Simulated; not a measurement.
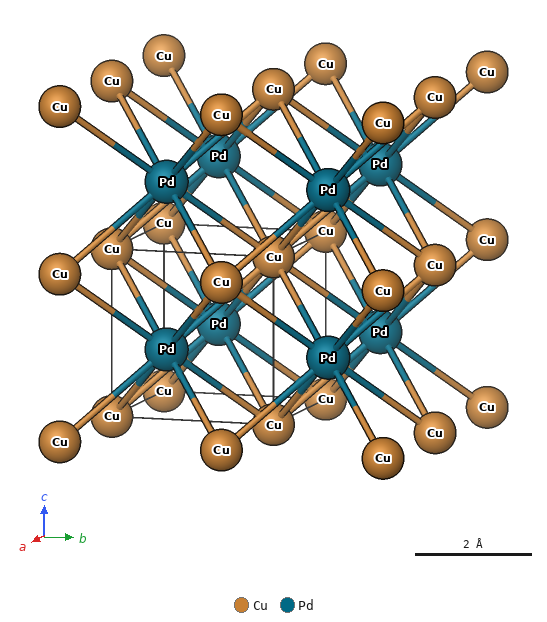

Figure 1. The structure as given in the input (ball-and-stick view of the cell of the calculation, repeated 2 × 2 × 2, seen slightly off an axis). An atom can appear more than once, as a periodic image. Near neighbours in the periodic cell (some may lie outside the picture): Cu has 8 Pd at 2.54 Å; Pd has 8 Cu at 2.54 Å.

CuPd: single-point calculation

The run: single-point calculation of CuPd (Pm-3m, 2 atoms in the cell). Method and program: DFT, LDA, all-electron LAPW, Dirac equation with spin-orbit coupling; levels and slopes on a fine mesh.

The structure derives from an entry of the Crystallography Open Database. It belongs to a series of runs on one base structure; here: spin-orbit coupling on.

### Log
```
LAPW: plane waves up to 9.013 Å⁻¹, error target 1.0e-3 eV per atom; Dirac's equation on spinors; Cu in spheres of 1.252 Å, 19 of its electrons in bands; Pd in spheres of 1.286 Å, 28 of its electrons in bands (how accurate: hamiltonian.pseudopotentials.lapw.basis_error, Limitations)
Engine: dft, aarch64-unknown-linux-gnu
Pseudopotentials: kind: all_electron
Pseudopotential: Cu, LAPW, valence charge 19, lapw/all_electron/dirac/gaussian/Cu, Dirac's equation, gaussian nucleus
Pseudopotential: Pd, LAPW, valence charge 28, lapw/all_electron/dirac/gaussian/Pd, Dirac's equation, gaussian nucleus
Functional definition: SPW92
  exchange = slater_x
  correlation = pw_c
non-collinear run that drives no moment, with spin-orbit: no starting moment large enough to seed its density (crystal.atoms[].spin), no starting occupations that ask for one, no magnetisation constraint and no magnetic field, so the semilocal B_xc is pinned to zero
Crystal: 2 atoms, lattice volume = 25.152 Å³
Basis set: ecut = 309.49563835622536 eV, 305 PW (Γ), exchange–correlation at level 2
Bands: 58, of which v1, the nominal top of the filled ones, is band 47 counted from 1 (46 counted from 0)
Symmetry: 48 space group operations + 48 with time reversal
Magnetic group: BNS 221.93 (UNI 1595), of the structure as read, at distance tolerance 2.9e-5 Å
k-points: 120 of 2744
Non-local potential: Cu, projectors of the file, none
Non-local potential: Pd, projectors of the file, none
Initial density: superposition of atomic densities (chi_scale 0.1, normalization cell, long waves kept (reshape's long-wave potential 0.00 eV rms))
Initial wavefunctions: plane waves of lowest kinetic energy (no species holds an atomic orbital)
Functional: x = slater, c = lda
iter 1 solved again at ethr=2.96e-3 eV; its pass at ethr=1.00e-1 eV (dr2=1.39e0 eV) is discarded
SCF iter   1: F=—  HF=-182175.883700 eV  |F-HF|=—  |Δ(HF+E_count)|=         —  Δρ=7.60e-2  dr2=1.39e0  dr2_m=0.00e0 (ungated)  ethr=2.96e-3  |M|=0.00e0 ∫|m|=0.00e0 μB  β_m=0.30  ⟨swp⟩=2.1  Hψ=45728  notcnv=0
preconditioner: auto → none  [metal: Δε(μ)=0.006 eV  Ē_g=11.894 eV  σ=0.100 eV  W_gap=0.02  n_scr=6 (ndim 8)  ℏωp=33.9 eV  f_vac=0.000  D(μ)=2.17/eV (n_scr^D=26)  sad-step TF]
SCF iter   2: F=—  HF=-182173.912238 eV  |F-HF|=—  |Δ(HF+E_count)|=    1.97e0  Δρ=2.38e-2  dr2=1.55e-1  dr2_m=0.00e0 (ungated)  ethr=2.96e-3  |M|=0.00e0 ∫|m|=0.00e0 μB  β_m=0.31  ⟨swp⟩=2.0  Hψ=19838  notcnv=0
SCF iter   3: F=—  HF=-182173.854059 eV  |F-HF|=—  |Δ(HF+E_count)|=         —  Δρ=1.33e-2  dr2=2.96e-2  dr2_m=0.00e0 (ungated)  ethr=3.30e-4  |M|=0.00e0 ∫|m|=0.00e0 μB  β_m=0.34  ⟨swp⟩=2.0  Hψ=19802  notcnv=0
the basis was enlarged: its passes take 243.3 KiB over the memory plan, 1 of 1 planned eigensolver slots
SCF iter   4: F=—  HF=-182173.836417 eV  |F-HF|=—  |Δ(HF+E_count)|=   1.76e-2  Δρ=1.43e-2  dr2=7.30e-2  dr2_m=0.00e0 (ungated)  ethr=6.30e-5  |M|=0.00e0 ∫|m|=0.00e0 μB  β_m=0.30  ⟨swp⟩=2.0  Hψ=19828  notcnv=0
iter 5 solved again at ethr=3.87e-7 eV; its pass at ethr=6.30e-5 eV (dr2=1.82e-4 eV) is discarded
SCF iter   5: F=—  HF=-182173.800347 eV  |F-HF|=—  |Δ(HF+E_count)|=   3.61e-2  Δρ=9.76e-4  dr2=1.81e-4  dr2_m=0.00e0 (ungated)  ethr=3.87e-7  |M|=0.00e0 ∫|m|=0.00e0 μB  β_m=0.52  ⟨swp⟩=2.0  Hψ=33588  notcnv=0
SCF iter   6: F=—  HF=-182173.800032 eV  |F-HF|=—  |Δ(HF+E_count)|=   3.14e-4  Δρ=4.51e-4  dr2=5.24e-5  dr2_m=0.00e0 (ungated)  ethr=3.86e-7  |M|=0.00e0 ∫|m|=0.00e0 μB  β_m=0.55  ⟨swp⟩=2.0  Hψ=19758  notcnv=0
SCF iter   7: F=—  HF=-182173.799989 eV  |F-HF|=—  |Δ(HF+E_count)|=   4.36e-5  Δρ=6.94e-5  dr2=1.31e-6  dr2_m=0.00e0 (ungated)  ethr=1.12e-7  |M|=0.00e0 ∫|m|=0.00e0 μB  β_m=0.70  ⟨swp⟩=2.0  Hψ=19758  notcnv=0
SCF iter   8: F=—  HF=-182173.799988 eV  |F-HF|=—  |Δ(HF+E_count)|=   7.89e-7  Δρ=5.01e-6  dr2=3.24e-9  dr2_m=0.00e0 (ungated)  ethr=2.79e-9  |M|=0.00e0 ∫|m|=0.00e0 μB  β_m=0.70  ⟨swp⟩=2.0  Hψ=19758  notcnv=0
SCF iter   9: F=—  HF=-182173.799988 eV  |F-HF|=—  |Δ(HF+E_count)|=   4.83e-9  Δρ=1.59e-6  dr2=7.21e-10  dr2_m=0.00e0 (ungated)  ethr=1.19e-11 (applied; sched 6.89e-12)  |M|=0.00e0 ∫|m|=0.00e0 μB  β_m=0.72  ⟨swp⟩=2.1  Hψ=19816  notcnv=0
SCF iter  10: F=—  HF=-182173.799988 eV  |F-HF|=—  |Δ(HF+E_count)|=  3.49e-10  Δρ=3.02e-7  dr2=2.44e-11  dr2_m=0.00e0 (ungated)  ethr=1.15e-11 (applied; sched 1.53e-12)  |M|=0.00e0 ∫|m|=0.00e0 μB  β_m=0.74  ⟨swp⟩=2.0  Hψ=19758  notcnv=0
SCF iter  11: F=-182173.799988 eV  HF=-182173.799988 eV  |F-HF|=0.00e0  |Δ(HF+E_count)|=    0.00e0  Δρ=1.97e-8  dr2=7.74e-14  dr2_m=0.00e0 (ungated)  ethr=1.15e-11 (applied; sched 1.00e-12)  |M|=0.00e0 ∫|m|=0.00e0 μB  ⟨swp⟩=2.0  Hψ=19758  notcnv=0
SCF 1 converged in 11 iterations: F = -182173.799988 eV  dr2 = 7.74e-14
```

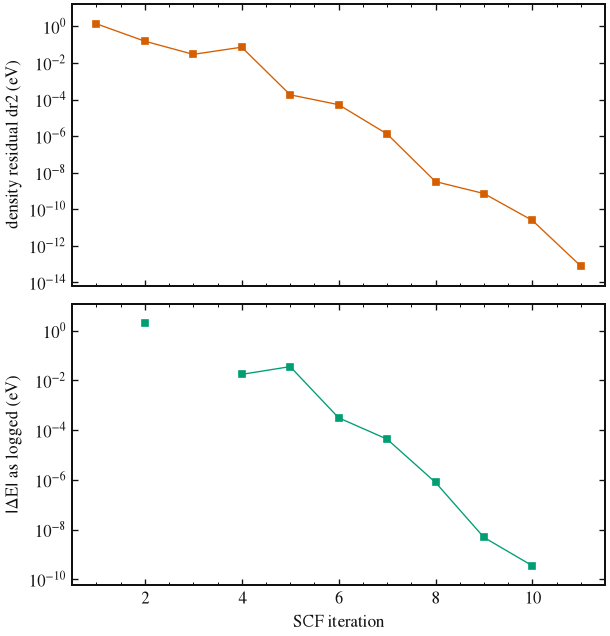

Figure 2. Convergence of the self-consistent field: density residual dr2 and size of the energy change against the SCF iteration. The residual comes down, with one marked jump up, by a factor of about 2.5, at step 4.

```
NSCF: frozen V_eff on 120 k-points
SCF converged after 11 iterations
Magnetization: |M| = 0.0000 μB,  M = (+0.0000, +0.0000, +0.0000) μB
Absolute magnetization: 0.0000 μB (∫|m|)
  site 0: m = (+0.0000, +0.0000, +0.0000) μB, |m| = 0.0000 μB  (R = 1.25 Å)
  site 1: m = (+0.0000, +0.0000, +0.0000) μB, |m| = 0.0000 μB  (R = 1.29 Å)
Free energy (F): -182173.799988 eV
Harris-Foulkes:  -182173.799988 eV  (|F-HF|=0.00e0)
Internal energy: -182173.753004 eV  (E = F + TS)
E sigma→0 (E₀):  -182173.776496 eV
Entropy (-TS):   -0.046984 eV (-23.492 meV/atom)
Fermi energy:    20.004777 eV
--- Per-component energies (eV) ---
  E_band       = -3459.342686
  E_kinetic    = 188994.941100
  E_xc         = -5565.443427
  E_electrostatic = -365603.250678  (all electrons and nuclei)
  E_smearing   = -0.046984  (= −TS)
  E_closure    = 0.000000  (closes the sum)
  E_atoms      = -182163.702070  (free atoms, spherical and without spin; not in F)
  Σ components = -182173.799988   (vs F -182173.799988, Δ=0.00e0)
  Basis errors (estimates in eV, not in F): energy 2.7e-4 per atom: plane waves 2.3e-4 (1.2e-4 summed), levels above the bands 3.1e-45, relativity 3.6e-9, radial functions 3.6e-5, core shells 4.7e-7; eigenvalues (radial functions only) 1.2e-6; not estimated: angular momenta, meshes, grids; target (lapw.basis_error) 1.0e-3; muffin-tin radii Cu 1.252 Å, Pd 1.286 Å
--- Forces (eV/Å), atoms counted from 1 ---
  atom   1  Cu     0.00000000    -0.00000000     0.00000000
  atom   2  Pd     0.00000000     0.00000000     0.00000000
  max |Σ_I F_I| component: 5.55e-28 eV/Å
--- Stress (GPa, compression-positive) ---
       -0.010805      -0.000000       0.000000
       -0.000000      -0.010805       0.000000
        0.000000       0.000000      -0.010805
  P = ⅓ Tr σ = -0.0108 GPa (-0.108 kbar)
--- Band table (eV; the first three rows and the last of 120) ---
  k-point 0: bands = ["-307.6555", "-307.6555", "-307.6555", "-307.6555", "-302.1178", "-302.1178", "-302.1152", "-302.1152", "-302.1152", "-302.1152", "-91.0739", "-91.0739", "-63.7991", "-63.7991", "-50.6652", "-50.6652", "-48.0569", "-48.0569", "-48.0569", "-48.0569", "-32.7106", "-32.7106", "-28.1630", "-28.1630", "-28.1630", "-28.1630", "11.6666", "11.6666", "14.9746", "14.9746", "14.9746", "14.9746", "17.1808", "17.1808", "17.1808", "17.1808", "17.4100", "17.4100", "18.7610", "18.7610", "18.7610", "18.7610", "19.7263", "19.7263", "19.7263", "19.7263", "20.0086", "20.0086", "28.6658", "28.6658", "29.2148", "29.2148", "29.2148", "29.2148", "36.5959", "36.5959", "36.5959", "36.5959"]
  k-point 1: bands = ["-307.6555", "-307.6555", "-307.6555", "-307.6555", "-302.1178", "-302.1178", "-302.1152", "-302.1152", "-302.1152", "-302.1152", "-91.0739", "-91.0739", "-63.7987", "-63.7987", "-50.6654", "-50.6654", "-48.0572", "-48.0572", "-48.0568", "-48.0568", "-32.7119", "-32.7119", "-28.1672", "-28.1672", "-28.1625", "-28.1625", "11.7701", "11.7701", "15.0168", "15.0168", "15.0298", "15.0298", "17.1796", "17.1796", "17.1976", "17.1976", "17.4196", "17.4196", "18.7166", "18.7166", "18.7786", "18.7786", "19.6230", "19.6230", "19.6675", "19.6675", "19.9317", "19.9317", "28.3411", "28.3411", "29.1447", "29.1447", "29.4335", "29.4335", "36.5007", "36.5007", "36.8540", "36.8540"]
  k-point 2: bands = ["-307.6555", "-307.6555", "-307.6555", "-307.6555", "-302.1178", "-302.1178", "-302.1152", "-302.1152", "-302.1152", "-302.1152", "-91.0738", "-91.0738", "-63.7976", "-63.7976", "-50.6657", "-50.6657", "-48.0582", "-48.0582", "-48.0567", "-48.0567", "-32.7157", "-32.7157", "-28.1790", "-28.1790", "-28.1612", "-28.1612", "12.0746", "12.0746", "15.1412", "15.1412", "15.1848", "15.1848", "17.1790", "17.1790", "17.2379", "17.2379", "17.4594", "17.4594", "18.5862", "18.5862", "18.8295", "18.8295", "19.3469", "19.3469", "19.4612", "19.4612", "19.7666", "19.7666", "27.0108", "27.0108", "29.7012", "29.7012", "30.0543", "30.0543", "36.2385", "36.2385", "36.9755", "36.9755"]
  k-point 119: bands = ["-307.6555", "-307.6555", "-307.6555", "-307.6555", "-302.1178", "-302.1178", "-302.1152", "-302.1152", "-302.1152", "-302.1152", "-91.0720", "-91.0720", "-63.7754", "-63.7754", "-50.6733", "-50.6733", "-48.0666", "-48.0666", "-48.0666", "-48.0666", "-32.7859", "-32.7859", "-28.2677", "-28.2677", "-28.2677", "-28.2677", "15.6286", "15.6286", "15.6286", "15.6286", "15.7912", "15.7912", "17.0265", "17.0265", "17.0265", "17.0265", "17.0850", "17.0850", "18.6183", "18.6183", "18.6183", "18.6183", "19.7518", "19.7518", "19.7518", "19.7518", "26.4774", "26.4774", "27.7851", "27.7851", "28.2963", "28.2963", "28.2963", "28.2963", "29.6649", "29.6649", "29.6649", "29.6649"]
--- Fermi surface from the table of eigenstates, both spin states counted (twice the sheets' area in a run without spin) ---
  How far the three rows differ hints at the mesh's error and does not bound it.
  reading                E - E_F (eV)   area (Å⁻²)  resistivity times mean free path along x, y, z (Ω·m²), under one mean free path over the surface
  by tetrahedra               -0.0819       30.724  9.9503e-16  9.9503e-16  9.9503e-16
  by the states' slopes       -0.0932       32.568  9.3870e-16  9.3870e-16  9.3870e-16
  on every second point        0.0206       28.077  1.0889e-15  1.0889e-15  1.0889e-15
```

The run was set up as follows.

### Input
```yaml
crystal:
  lattice:
    - [2.92992546208, 0.0, 0.0]
    - [0.0, 2.92992546208, 0.0]
    - [0.0, 0.0, 2.92992546208]
  atoms:
    - { symbol: Cu, position: [0.0, 0.0, 0.0] }
    - { symbol: Pd, position: [0.5, 0.5, 0.5] }
kpoints:
  mp_grid: { grid: [14, 14, 14] }
scf:
  occupations: { method: fermi_dirac, width: 0.1 }
hamiltonian:
  xc: lda
  pseudopotentials: { kind: all_electron, lapw: { basis_error: 0.001 } }
magnetization:
  noncollinear: true
  spin_orbit: true
output:
  forces: true
  stress: true
  eigenvalues: true
  eigenstates:
    nscf_kmesh: { grid: [14, 14, 14] }
    de_dk: true
    e_range: [-14, 14]
checkpoint:
  write: ck
  write_wavefunctions: false
```

Launched with:
```bash
dft run input.yaml --threads 1 --pin off --max-ram 3072MiB --backend cpu --events-out ev --progress --plain --runs-dir out
```

### Summary

- outcome: converged
- space group (tolerance 0.01 Å): Pm-3m (221)
- electrons in bands (core shells apart): 47
- free energy: −182173.8000 eV
- Fermi energy: 20.005 eV
- net moment of the cell: 0.00 μB
- integrated absolute moment: 0.00 μB
- pressure: −0.01 GPa
- largest force (length of the vector): under 0.001 eV/Å
- hardware: 1 thread of Arm Neoverse V2, 24 GiB of memory available, shared host
- wall time: 6.7 min
- peak memory: 1 GiB
